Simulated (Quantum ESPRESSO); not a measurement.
# Neighbours in SrNbO₃, shell by shell

SrNbO₃, cubic, space group Pm3̄m (No. 221), with a = 4.062 Å. Cell and atoms were relaxed with PBE in Quantum ESPRESSO.

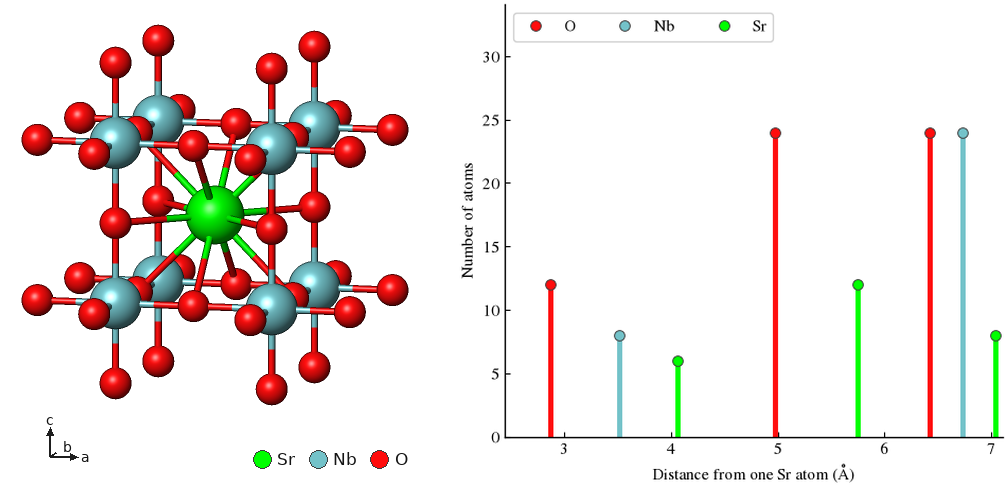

Counting outward from one Sr, the atoms come in shells: 12 O at 2.87 Å, 8 Nb at 3.52 Å, 6 Sr at 4.06 Å and 24 O at 4.97 Å. A pair distribution function has its peaks at these distances, each broadened by the atoms' motion. The nearest other Sr atoms lie 4.06 Å away, 1.41 times as far as the first shell.

| distance (Å) | element | atoms |
| --- | --- | --- |
| 2.872 | O | 12 |
| 3.518 | Nb | 8 |
| 4.062 | Sr | 6 |
| 4.975 | O | 24 |
| 5.744 | Sr | 12 |
| 6.422 | O | 24 |
| 6.736 | Nb | 24 |
| 7.035 | Sr | 8 |

Run time: 30 s on 4 MPI ranks of Arm Neoverse V2, shared host (Quantum ESPRESSO's pw.x, cell relaxation, PBE, SrNbO3, 5 atoms, k-mesh 6×6×6, cutoff 612.3 eV).

[This study's Quantum ESPRESSO runs used version 7.5.]
